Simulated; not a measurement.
# Collinear magnetic orders of FeB

A self-consistent run ends on one state, which hangs on the start. Several orders of FeB are therefore started and their energies compared.

Program: an electronic-structure code. Level of theory: PBEsol; plane-wave spin-polarised DFT, collinear, PAW, self-consistent single point; PAW set soft_1. Results are calculated unless marked as measured.

## Step 1: Starting point

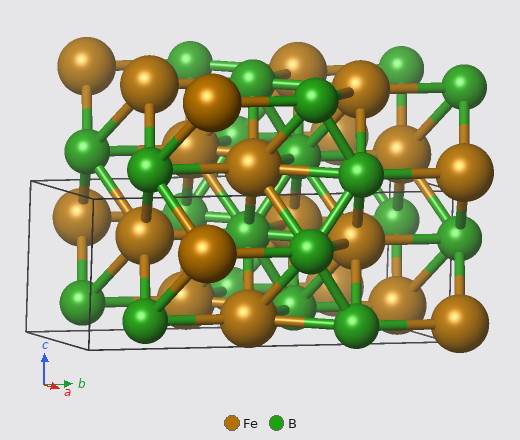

The cell as given, slightly off an axis (iron orange, boron green). 2×1×2 cells are drawn. This picture shows the conventional cell, with its axes. Some periodic images of atoms are drawn too.

## Step 2: Start 1: ferro ++

The density is converged from the given moments; the state reached depends on that start.

All moments start parallel, the simplest order.

File input.yaml:

```yaml
crystal:
  lattice:
    - [1.45245122, -3.79189529, 0.0]
    - [1.45245122, 3.79189529, 0.0]
    - [0.0, 0.0, 2.92077102]
  atoms:
    - { symbol: Fe, position: [0.85423014, 0.14576986, 0.75], spin: 2.8 }
    - { symbol: Fe, position: [0.14576986, 0.85423014, 0.25], spin: 2.8 }
    - { symbol: B, position: [0.56660974, 0.43339026, 0.75] }
    - { symbol: B, position: [0.43339026, 0.56660974, 0.25] }
magnetization:
  spin_polarized: true
kpoints:
  mp_grid: { grid: [14, 14, 14] }
hamiltonian:
  xc: pbesol
  pseudopotentials: { kind: paw, paw: { folder: soft_1 }, xc_functional: pbe }
scf:
  occupations: { method: fermi_dirac, width: 0.1 }
  lower_state_search: "off"
checkpoint:
  write: ground.run
  compress: false
  write_wavefunctions: false
  write_every: 100000
```

Run with:

```console
dft run input.yaml --threads 4 --pin off --max-ram 8192MiB --backend cpu --events-out ev --progress --plain --runs-dir out
```

Numbers of over 12 decimals in the logs are rounded to 6 here.

The log of the run:

```text
Engine: dft, aarch64-unknown-linux-gnu
Pseudopotentials: kind: paw
Pseudopotential: Fe, paw, valence charge 16, recommended cutoff 420 eV (normal), soft_1/Fe.paw
Pseudopotential: B, paw, valence charge 3, recommended cutoff 420 eV (normal), soft_1/B.paw
Functional definition: PBEsol
  exchange = pbesol_x
  correlation = pbesol_c
Crystal: 4 atoms, lattice volume = 32.173 Å³
Basis set: ecut = 420 eV, 621 PW (Γ)
Bands: 27, of which v1, the nominal top of the filled ones, is band 19 counted from 1 (18 counted from 0)
Symmetry: 8 space group operations
Space group: Cmcm (ITA 63), of the structure as read, at distance tolerance 3.2e-5 Å
Magnetic group: BNS 63.457 (UNI 555), of the structure as read, at distance tolerance 3.2e-5 Å
k-points: 456 of 2744
Non-local potential: Fe, projectors of the file, l = 0: 3, l = 1: 2, l = 2: 3, l = 3: 1
Non-local potential: B, projectors of the file, l = 0: 2, l = 1: 2, l = 2: 1
PAW form: soft (Blöchl's): semilocal exchange-correlation on the pseudo side does not see the compensation charge
PAW frozen core: Fe, regenerated for the run's functional, and the local potential with it (the file was generated under x = pbe(κ = 0.804, μ = 0.219515), c = pbe(β = 0.066725))
PAW frozen core: B, regenerated for the run's functional, and the local potential with it (the file was generated under x = pbe(κ = 0.804, μ = 0.219515), c = pbe(β = 0.066725))
PAW one-centre angular grid: Fe, 590 points (default); XC on 64 Gauss nodes
PAW one-centre angular grid: B, 110 points (default); XC on 64 Gauss nodes
Initial density: superposition of atomic densities (chi_scale 0.1, normalization cell)
Starting moments: Σ|m| = 5.6 μB on 2 of 4 sites
Initial wavefunctions: pseudopotential atomic-orbital guess
Functional: x = pbesol(κ = 0.804, μ = 0.123457), c = pbesol(β = 0.046)
SCF iter   1: F=—  HF=-9205.285068 eV  |F-HF|=—  |Δ(HF+E_count)|=         —  Δρ=1.20e-1 (↑1.20e-1 ↓4.05e-2)  dr2=5.67e0  dr2_m=1.12e0  M=3.948 μB ∫|m|=4.218 μB  β_m=0.30  ethr=3.10e-3  ⟨swp⟩=4.9  Hψ=87832  notcnv=0
preconditioner: auto → Kerker (q_TF=auto, 2.805 Å⁻¹)  [metal: Δε(μ)=0.001 eV  Ē_g=9.406 eV  σ=0.100 eV  W_gap=0.00  n_scr=12 (ndim 8)  ℏωp=30.7 eV  f_vac=0.000  D(μ)=2.10/eV (n_scr^D=26)]
spin=Collinear: Kerker preconditioning applied to the charge; magnetization (m = ρ↑ − ρ↓) channel mixes plain (no charge-response kernel on spin).
SCF iter   2: F=—  HF=-9204.704266 eV  |F-HF|=—  |Δ(HF+E_count)|=   5.81e-1  Δρ=5.84e-2 (↑5.84e-2 ↓4.40e-2)  dr2=6.06e-1  dr2_m=7.03e-1  M=3.747 μB ∫|m|=4.071 μB  β_m=0.30  ethr=3.10e-3  ⟨swp⟩=3.0  Hψ=49445  notcnv=0  defer=682
SCF iter   3: F=—  HF=-9204.680037 eV  |F-HF|=—  |Δ(HF+E_count)|=   2.42e-2  Δρ=4.31e-2 (↑4.31e-2 ↓4.08e-2)  dr2=1.77e-1  dr2_m=4.95e-1  M=3.601 μB ∫|m|=3.949 μB  β_m=0.30  ethr=1.60e-3  ⟨swp⟩=2.0  Hψ=30963  notcnv=0  defer=722
SCF iter   4: F=—  HF=-9204.702558 eV  |F-HF|=—  |Δ(HF+E_count)|=   2.25e-2  Δρ=3.98e-2 (↑3.36e-2 ↓3.98e-2)  dr2=1.94e-2  dr2_m=3.95e-1  M=3.442 μB ∫|m|=3.808 μB  β_m=0.30  ethr=4.67e-4  ⟨swp⟩=2.6  Hψ=43890  notcnv=0  defer=732
SCF iter   5: F=—  HF=-9204.756893 eV  |F-HF|=—  |Δ(HF+E_count)|=   5.43e-2  Δρ=3.32e-2 (↑2.68e-2 ↓3.32e-2)  dr2=2.07e-2  dr2_m=2.64e-1  M=3.361 μB ∫|m|=3.730 μB  β_m=0.30  ethr=5.10e-5  ⟨swp⟩=1.0  Hψ=27760  notcnv=0  defer=731
SCF iter   6: F=—  HF=-9204.778241 eV  |F-HF|=—  |Δ(HF+E_count)|=   2.13e-2  Δρ=2.64e-2 (↑2.64e-2 ↓2.10e-2)  dr2=9.90e-3  dr2_m=1.65e-1  M=3.319 μB ∫|m|=3.682 μB  β_m=0.30  ethr=5.10e-5  ⟨swp⟩=2.2  Hψ=36593  notcnv=0  defer=731
SCF iter   7: F=—  HF=-9204.798910 eV  |F-HF|=—  |Δ(HF+E_count)|=   2.07e-2  Δρ=2.07e-2 (↑2.07e-2 ↓1.92e-2)  dr2=5.40e-4  dr2_m=1.17e-1  M=3.256 μB ∫|m|=3.619 μB  β_m=0.30  ethr=2.61e-5  ⟨swp⟩=1.5  Hψ=28137  notcnv=0  defer=731
SCF iter   8: F=—  HF=-9204.813258 eV  |F-HF|=—  |Δ(HF+E_count)|=   1.43e-2  Δρ=1.75e-2 (↑1.75e-2 ↓1.54e-2)  dr2=1.60e-3  dr2_m=7.99e-2  M=3.213 μB ∫|m|=3.573 μB  β_m=0.30  ethr=1.42e-6  ⟨swp⟩=2.0  Hψ=44030  notcnv=0  defer=731
SCF iter   9: F=—  HF=-9204.820948 eV  |F-HF|=—  |Δ(HF+E_count)|=   7.69e-3  Δρ=1.41e-2 (↑1.41e-2 ↓1.40e-2)  dr2=1.05e-4  dr2_m=5.81e-2  M=3.168 μB ∫|m|=3.525 μB  β_m=0.30  ethr=1.42e-6  ⟨swp⟩=2.5  Hψ=38398  notcnv=0  defer=731
Mixer restart at iter 9: flushing history
spin-set hold released at iteration 9 (site moments contracting): the magnetisation degrees of freedom join the quasi-Newton model from the next iteration; the mixer history was flushed
SCF iter  10: F=—  HF=-9204.826475 eV  |F-HF|=—  |Δ(HF+E_count)|=   5.53e-3  Δρ=1.21e-2 (↑1.21e-2 ↓1.18e-2)  dr2=1.35e-4  dr2_m=4.17e-2  M=3.133 μB ∫|m|=3.486 μB  β_m=0.39  ethr=2.76e-7  ⟨swp⟩=2.1  Hψ=40290  notcnv=0  defer=731
SCF iter  11: F=—  HF=-9204.837976 eV  |F-HF|=—  |Δ(HF+E_count)|=   1.15e-2  Δρ=5.93e-3 (↑4.54e-3 ↓5.93e-3)  dr2=8.70e-4  dr2_m=8.01e-3  M=3.012 μB ∫|m|=3.345 μB  β_m=0.61  ethr=2.76e-7  ⟨swp⟩=2.6  Hψ=44696  notcnv=0  defer=732
SCF iter  12: F=—  HF=-9204.840563 eV  |F-HF|=—  |Δ(HF+E_count)|=   2.59e-3  Δρ=1.26e-3 (↑1.26e-3 ↓5.60e-4)  dr2=3.01e-4  dr2_m=1.53e-4  M=2.923 μB ∫|m|=3.237 μB  β_m=0.64  ethr=2.76e-7  ⟨swp⟩=2.5  Hψ=45608  notcnv=0  defer=755
SCF iter  13: F=—  HF=-9204.840633 eV  |F-HF|=—  |Δ(HF+E_count)|=   7.09e-5  Δρ=5.85e-4 (↑2.81e-4 ↓5.85e-4)  dr2=9.92e-5  dr2_m=3.77e-5  M=2.913 μB ∫|m|=3.223 μB  β_m=0.77  ethr=2.76e-7  ⟨swp⟩=2.0  Hψ=43985  notcnv=0  defer=816
SCF iter  14: F=—  HF=-9204.840673 eV  |F-HF|=—  |Δ(HF+E_count)|=   3.98e-5  Δρ=9.91e-5 (↑7.64e-5 ↓9.91e-5)  dr2=1.84e-6  dr2_m=1.51e-6  M=2.909 μB ∫|m|=3.214 μB  β_m=0.89  ethr=2.61e-7  ⟨swp⟩=1.9  Hψ=33421  notcnv=0  defer=819
SCF iter  15: F=—  HF=-9204.840676 eV  |F-HF|=—  |Δ(HF+E_count)|=   2.45e-6  Δρ=3.01e-5 (↑3.01e-5 ↓2.02e-5)  dr2=2.35e-7  dr2_m=1.03e-7  M=2.909 μB ∫|m|=3.213 μB  β_m=0.93  ethr=4.85e-9  ⟨swp⟩=2.3  Hψ=37639  notcnv=0  defer=820
iter 16 met the thresholds in force, and the SCF goes on: an eigenvalue changes by 0.58 meV, over its tolerance of 0.50 meV (output.eigenvalues, Limitations)
SCF iter  16: F=-9204.840676 eV  HF=-9204.840676 eV  |F-HF|=2.56e-8  |Δ(HF+E_count)|=   9.06e-8  Δρ=7.31e-6 (↑4.41e-6 ↓7.31e-6)  dr2=3.50e-8  dr2_m=2.01e-9  M=2.908 μB ∫|m|=3.213 μB  β_m=0.96  ethr=2.63e-10  ⟨swp⟩=3.0  Hψ=53786  notcnv=0
SCF iter  17: F=-9204.840676 eV  HF=-9204.840676 eV  |F-HF|=5.56e-9  |Δ(HF+E_count)|=   1.14e-9  Δρ=2.60e-6 (↑2.60e-6 ↓2.34e-6)  dr2=5.27e-9  dr2_m=1.78e-10  M=2.908 μB ∫|m|=3.213 μB  ethr=9.22e-11  ⟨swp⟩=1.0  Hψ=53017  notcnv=0
SCF 1 converged in 17 iterations: F = -9204.840676 eV  dr2 = 5.27e-9
  greatest PAW one-centre occupation: 1.001 electrons in one spin orbital (limit 2), on the Fe atom at site 1 (counted from 0), in its partial waves of l = 1
SCF converged after 17 iterations
an eigenvalue changed by more than its tolerance at an iteration that met the thresholds in force, so the SCF went on 1 time: the last check found none over its tolerance
Magnetization: 2.9083 μB (20.4541 up, 17.5459 down)
Absolute magnetization: 3.2128 μB (∫|ρ↑−ρ↓|, with the PAW one-centre terms)
Spin contamination: 0.0419 ħ² per cell (⟨S²⟩ above its minimum at these occupations)
Per-site moments (μB) at R_I (Å): [(1.462323, 0.884977), (1.462323, 0.884977), (-0.036299, 0.732516), (-0.036299, 0.732516)]
Free energy (F): -9204.840676 eV
Harris-Foulkes:  -9204.840676 eV  (|F-HF|=5.56e-9)
Internal energy: -9204.744081 eV  (E = F + TS)
E sigma→0 (E₀):  -9204.792378 eV
Entropy (-TS):   -0.096595 eV (-24.149 meV/atom)
Fermi energy:    18.167826 eV
--- Per-component energies (eV) ---
  E_band       = -389.101519
  E_kinetic    = 766.574103
  E_local      = -4631.271641  (includes V_loc(G=0)·N_el)
  E_nonlocal   = 594.991715
  E_hartree    = 1947.819631
  E_xc         = -288.803717
  E_vxc        = -365.566248  (∫ρ·V_xc dr)
  E_paw        = -2848.913810  (= ΣΔE_a)
  E_vpaw       = -649.460926  (= ΣTr[D̂ρ^β])
  E_aug_tail   = -0.001874  (compensation charges beyond the density's cutoff)
  E_ewald      = -4745.526314
  E_core_change = 0.387826  (= ΣΔE_core)
  E_smearing   = -0.096595  (= −TS)
  E_closure    = -0.000000  (closes the sum)
  Σ components = -9204.840676   (vs F -9204.840676, Δ=0.00e0)
```

Elapsed: 20 s, on 4 threads of Arm Neoverse V1, shared host; peak memory 0.75 GiB.

In the SCF lines HF is the Harris–Foulkes energy and dr2 the Hartree energy of the density residual, in eV; the loop may stop once dr2 is under the threshold and the program's other checks hold. Hψ counts applications of the Hamiltonian.

Site moment by atom:

```tsv
atom	site moment (μB)
Fe1	1.46
Fe2	1.46
B3	-0.04
B4	-0.04
```

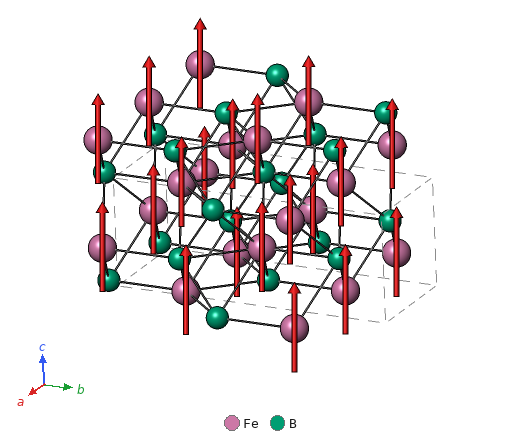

Site moment as arrows, the longest 1.46 μB. Up and down stand for the sign. Arrows give size and sign along the axis of quantisation, drawn up and down the page. 2×1×2 conventional cells are drawn. Some periodic images of atoms are drawn too.

The run ends ferromagnetic, with moments up to 1.46 μB.

## Step 3: Start 2: antiferro +−

Now an order with opposed moments, at the same cutoff and smearing.

input.yaml, the sections that differ from step 2:

```yaml
crystal:
  lattice:
    - [1.45245122, -3.79189529, 0.0]
    - [1.45245122, 3.79189529, 0.0]
    - [0.0, 0.0, 2.92077102]
  atoms:
    - { symbol: Fe, position: [0.85423014, 0.14576986, 0.75], spin: 2.8 }
    - { symbol: Fe, position: [0.14576986, 0.85423014, 0.25], spin: -2.8 }
    - { symbol: B, position: [0.56660974, 0.43339026, 0.75] }
    - { symbol: B, position: [0.43339026, 0.56660974, 0.25] }
output:
  write_density: true
  write_potential: true
  elf: true
  volumetric_format: npy
# magnetization, kpoints, hamiltonian, scf, checkpoint: as in step 2
```

The log of the run:

```text
[...]
Crystal: 4 atoms, lattice volume = 32.173 Å³
Basis set: ecut = 420 eV, 621 PW (Γ)
Bands: 27, of which v1, the nominal top of the filled ones, is band 19 counted from 1 (18 counted from 0)
Symmetry: 4 space group operations
[...]
k-points: 456 of 2744 (time reversal used)
[...]
Starting moments: Σ|m| = 5.6 μB on 2 of 4 sites
Starting magnetic order: antiferromagnet; an inversion exchanges its spin sublattices: spin-degenerate at every k-point
[...]
SCF iter   1: F=—  HF=-9205.101031 eV  |F-HF|=—  |Δ(HF+E_count)|=         —  Δρ=9.48e-2 (↑9.48e-2 ↓9.48e-2)  dr2=5.70e0  dr2_m=1.39e0  M=0.000 μB ∫|m|=4.061 μB  β_m=0.30  ethr=3.10e-3  ⟨swp⟩=4.9  Hψ=89300  notcnv=0  defer=186
[...]
SCF iter  19: F=-9204.712889 eV  HF=-9204.712889 eV  |F-HF|=7.62e-10  |Δ(HF+E_count)|=   5.29e-9  Δρ=1.88e-6 (↑1.68e-6 ↓1.88e-6)  dr2=1.49e-9  dr2_m=3.79e-10  M=-0.000 μB ∫|m|=2.472 μB  ethr=1.44e-10  ⟨swp⟩=1.0  Hψ=58382  notcnv=0
SCF 1 converged in 19 iterations: F = -9204.712889 eV  dr2 = 1.49e-9
[...]
SCF converged after 19 iterations
[...]
Magnetization: -0.0000 μB (19.0000 up, 19.0000 down)
Absolute magnetization: 2.4726 μB (∫|ρ↑−ρ↓|, with the PAW one-centre terms)
[...]
Per-site moments (μB) at R_I (Å): [(1.127265, 0.884977), (-1.127275, 0.884977), (0.00189775, 0.732516), (-0.00189721, 0.732516)]
Free energy (F): -9204.712889 eV
[...]
Internal energy: -9204.604781 eV  (E = F + TS)
E sigma→0 (E₀):  -9204.658835 eV
Entropy (-TS):   -0.108108 eV (-27.027 meV/atom)
Fermi energy:    17.954369 eV
[...]
--- Band table (eV; the first three rows and the last of 912) ---
  k-point 0 ↑: bands = [... 15 lower, 16.5065, 16.5880, 16.9928, 17.5737, 17.7716, 18.2448, 21.0656, 21.9785, ... 4 higher]
  k-point 1 ↑: bands = [... 15 lower, 16.2719, 16.7964, 17.0463, 17.5730, 17.7844, 18.2727, 21.0632, 22.0163, ... 4 higher]
  k-point 2 ↑: bands = [... 15 lower, 15.9363, 17.0534, 17.1251, 17.5824, 17.8309, 18.3701, 21.0227, 22.1321, ... 4 higher]
  k-point 455 ↓: bands = [... 15 lower, 15.8764, 16.2051, 17.0532, 17.1538, 17.4217, 18.3925, 18.9591, 23.9027, ... 4 higher]
```

Elapsed: 46 s, on 4 threads; peak memory 0.93 GiB.

Site moment by atom:

```tsv
atom	site moment (μB)
Fe1	1.13
Fe2	-1.13
B3	0.00
B4	0.00
```

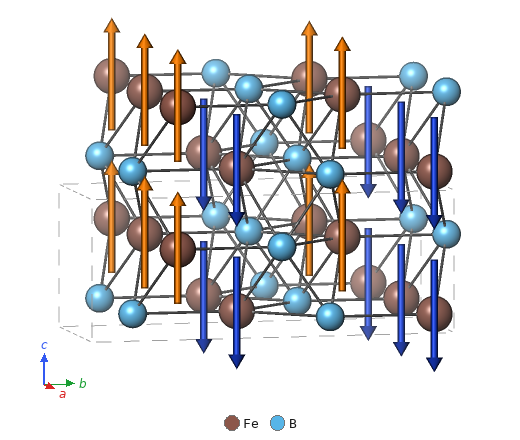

Site moment as arrows, the longest 1.13 μB. Up and down stand for the sign. Arrows give size and sign along the axis of quantisation, drawn up and down the page. The two directions have two colours. 2×1×2 conventional cells are drawn. Some periodic images of atoms are drawn too.

The run ends antiferromagnetic, with moments up to 1.13 μB, 31.9 meV an atom above the first run in free energy.

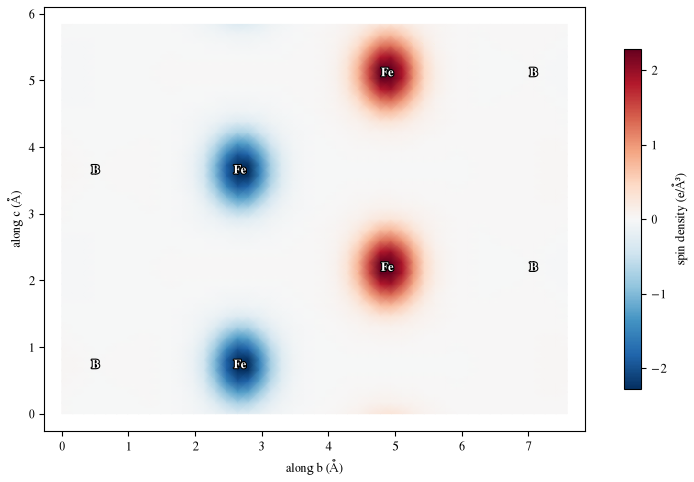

Spin density in the bc plane of the conventional cell at fractional x = 0.500, with atoms of Fe and B within 0.2 Å of it.

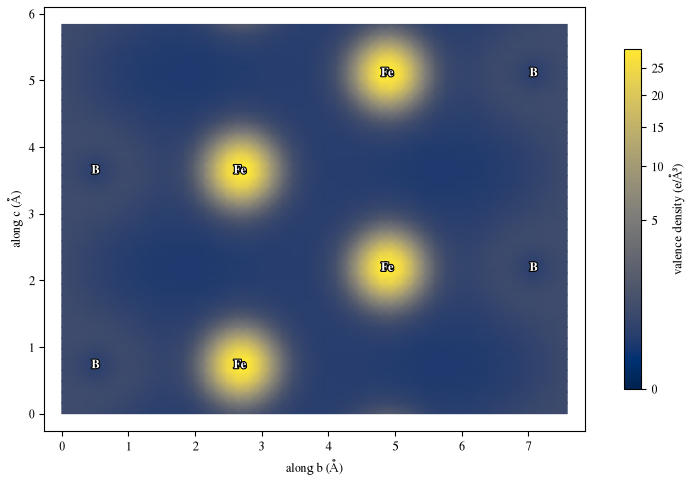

Valence density in the bc plane of the conventional cell at fractional x = 0.500, with atoms of Fe and B within 0.2 Å of it. It is the smooth field of the valence electrons, not physical close to the nuclei. The colour scale is stretched toward low values.

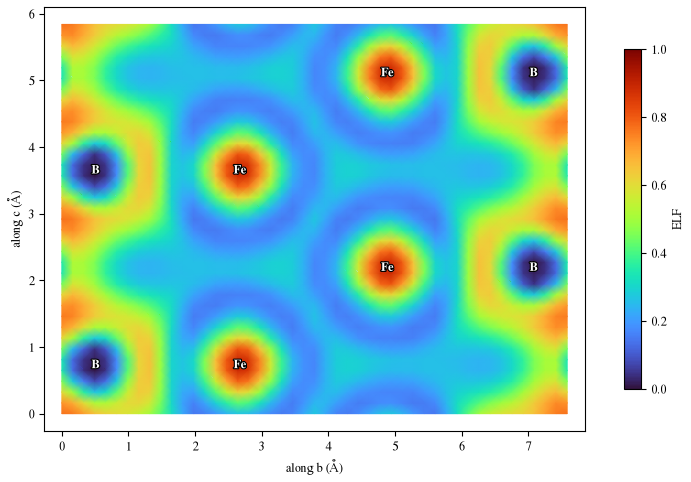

ELF in the bc plane of the conventional cell at fractional x = 0.500, with atoms of Fe and B within 0.2 Å of it. It is the smooth field of the valence electrons, not physical close to the nuclei.

## Step 4: Start 3: antiferro q=(1/2,1/2,0) +−+−

Wavevectors q are in fractions of the reciprocal vectors of the first cell as typed.

This order needs a doubled cell of 8 atoms.

input.yaml, the sections that differ from step 3:

```yaml
crystal:
  lattice:
    - [2.90490244, -7.58379058, 0.0]
    - [2.90490244, 0.0, 0.0]
    - [0.0, 0.0, 2.92077102]
  atoms:
    - { symbol: Fe, position: [0.35423014, 0.14576986, 0.75], spin: 2.8 }
    - { symbol: Fe, position: [0.85423014, 0.14576986, 0.75], spin: -2.8 }
    - { symbol: Fe, position: [0.64576986, 0.85423014, 0.25], spin: 2.8 }
    - { symbol: Fe, position: [0.14576986, 0.85423014, 0.25], spin: -2.8 }
    - { symbol: B, position: [0.06660974, 0.43339026, 0.75] }
    - { symbol: B, position: [0.56660974, 0.43339026, 0.75] }
    - { symbol: B, position: [0.93339026, 0.56660974, 0.25] }
    - { symbol: B, position: [0.43339026, 0.56660974, 0.25] }
kpoints:
  mp_grid: { grid: [7, 14, 14] }
# magnetization, hamiltonian, scf, checkpoint: as in step 3
# output: removed
```

The log of the run:

```text
[...]
Crystal: 8 atoms, lattice volume = 64.345 Å³
Basis set: ecut = 420 eV, 1245 PW (Γ)
Bands: 53, of which v1, the nominal top of the filled ones, is band 38 counted from 1 (37 counted from 0)
Symmetry: 8 space group operations
[...]
k-points: 256 of 1372
[...]
Starting moments: Σ|m| = 11.2 μB on 4 of 8 sites
[...]
Per-site moments (μB) at R_I (Å): [(1.146863, 0.884977), (-1.146863, 0.884977), (1.146863, 0.884977), (-1.146863, 0.884977), (0.013725, 0.732516), (-0.013725, 0.732516), (0.013725, 0.732516), (-0.013725, 0.732516)]
Free energy (F): -18409.432966 eV
[...]
Internal energy: -18409.209542 eV  (E = F + TS)
E sigma→0 (E₀):  -18409.321254 eV
Entropy (-TS):   -0.223425 eV (-27.928 meV/atom)
Fermi energy:    17.934087 eV
[...]
[key lines of the parts left out:]
SCF converged after 18 iterations
Magnetization: 0.0000 μB (38.0000 up, 38.0000 down)
```

Run time: 25 s. Hardware: 4 threads; peak memory 1.1 GiB; 96 s of CPU time.

Site moment by atom:

```tsv
atom	site moment (μB)
Fe1	1.15
Fe2	-1.15
Fe3	1.15
Fe4	-1.15
B5	0.01
B6	-0.01
B7	0.01
B8	-0.01
```

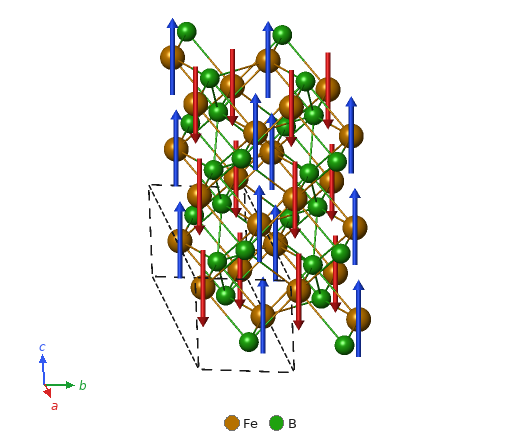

Site moment as arrows, the longest 1.15 μB. Up and down stand for the sign. Arrows give size and sign along the axis of quantisation, drawn up and down the page. The two directions have two colours. 1×2×3 cells are drawn.

The run ends antiferromagnetic, with moments up to 1.15 μB, 31.0 meV an atom above the first run in free energy.

[end of part 1 of 2]

[Logs and program files are shortened in this print: banners, set-up blocks, solver, clock and traceback lines can be left out without a mark of their own.]

[Logs are printed without paths, hosts, clocks, repeated set-up lines and the standing remarks that a program may print on its own settings, such as how far it seeks lower states.]

[Hosts, paths, dates, database ids (printed as entryN), source tags and the programs' standing remarks are cut or masked in the printed files.]

[Where a cell is said to come from a database of computed structures, the database is the Materials Project.]
